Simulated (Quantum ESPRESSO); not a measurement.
# BaMg₂ seen along its three axes

BaMg₂ (space group P6₃/mmc, No. 194); a = 6.560 Å and c = 10.440 Å. The picture shows the structure after relaxing cell and atoms with PBEsol in Quantum ESPRESSO.

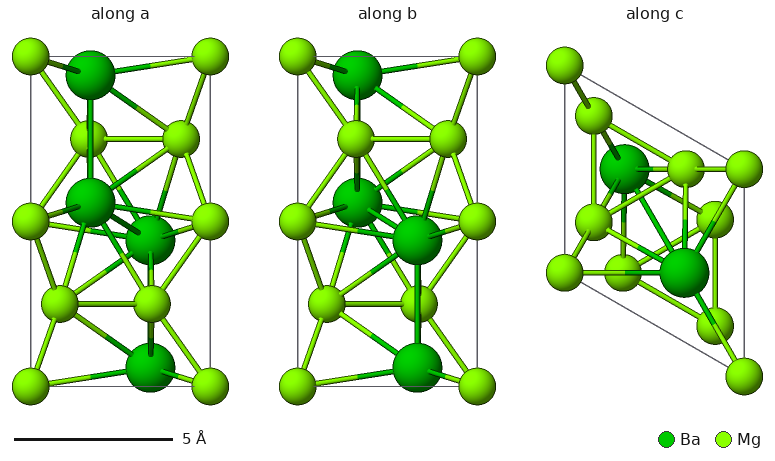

Down c the outline of the cell is a rhombus with angles of 60° and 120°, 6.56 Å on a side. The other two views show the cell's height c = 10.44 Å.

Atoms that lie behind one another merge in such a view: the 22 balls drawn show at 14 places down a, 14 places down b and 12 places down c.

The relaxed cell's volume is 4.8 % smaller than the measured one.

The run (Quantum ESPRESSO's pw.x, cell relaxation, PBEsol, BaMg2, 12 atoms, k-mesh 6×6×3, cutoff 544.2 eV) took 7.7 min on 4 MPI ranks of AMD EPYC 9R14 (Zen 4), shared host.

[This study's Quantum ESPRESSO runs used version 7.5.]
